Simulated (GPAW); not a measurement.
# Neighbours in Cu, shell by shell

Copper (Cu) in the cubic space group Fm3̄m, with a = 3.680 Å. Cell and atoms were relaxed with RPBE in GPAW.

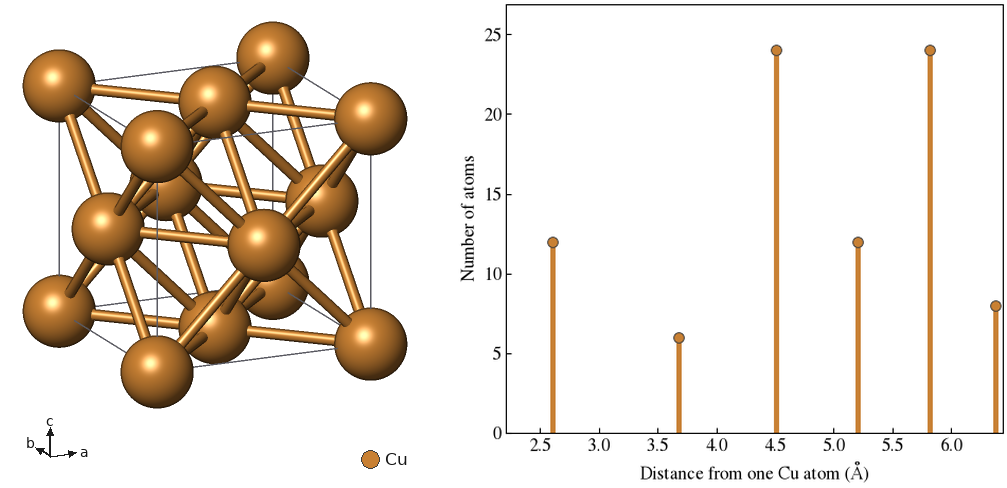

Counting outward from one Cu, the atoms come in shells: 12 Cu at 2.60 Å, 6 Cu at 3.68 Å, 24 Cu at 4.51 Å and 12 Cu at 5.20 Å. Twelve nearest neighbours, six at √2 and 24 at √3 times their distance mark a face-centred cubic lattice. These are the distances at which a pair distribution function of the crystal peaks.

```
distance (Å)  element  atoms
       2.602       Cu     12
       3.680       Cu      6
       4.506       Cu     24
       5.204       Cu     12
       5.818       Cu     24
       6.373       Cu      8
```

The relaxed cell's volume is 5.6 % larger than the measured one.

Run time: 25 s on 4 MPI ranks of Arm Neoverse V2, shared host (GPAW, relaxation, RPBE, Cu, 1 atom, k-mesh 16×16×16, cutoff 700 eV).
